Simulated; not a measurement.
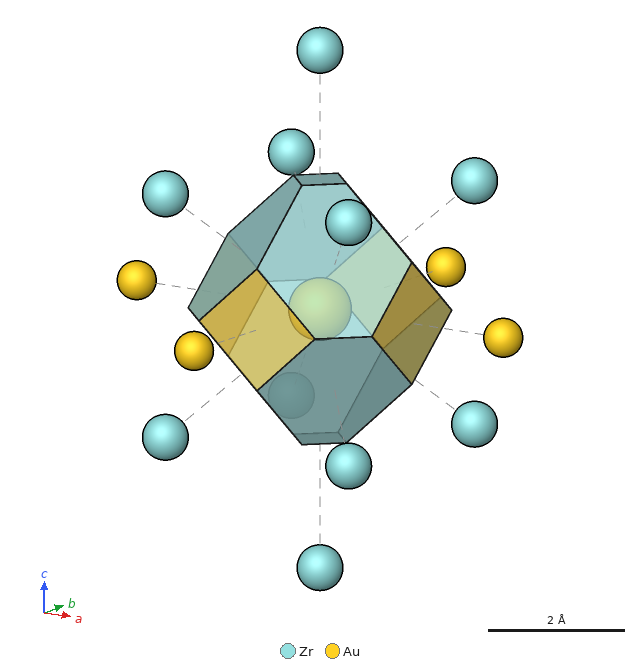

Voronoi cell (the region closer to this atom than to any other), computed from the atomic positions without radii. Central atom: Au (2a) in Zr2Au; faces take the colour of the neighbour behind them. Origin: a calculation's input that goes back to an entry of the Crystallography Open Database (an earlier step may have relaxed or displaced it).

Zr2Au, space group I4/mmm (No. 139), a = 3.272 Å, b = 3.272 Å, c = 11.500 Å, α = 90.00°, β = 90.00°, γ = 90.00°

```csv
site,Wyckoff,x,y,z
Zr,4e,0.0000,0.0000,0.3400
Au,2a,0.0000,0.0000,0.0000
```

> Which neighbours share a face with the central atom?

10 Zr (81 % of the solid angle) and 4 Au (19 % of the solid angle).

> How many faces does the cell have, and of which kinds?

14 faces, index ⟨0,6,0,8⟩: topologically a truncated octahedron, as in the body-centred cubic structure.

> What is the volume of this Voronoi cell?

19.8 Å³, against a mean of 20.5 Å³ per atom in this structure.

Timing: the calculation behind this (3 atoms in its input) lasted 13 s of wall time on one thread (processor not recorded). The program was a development build.
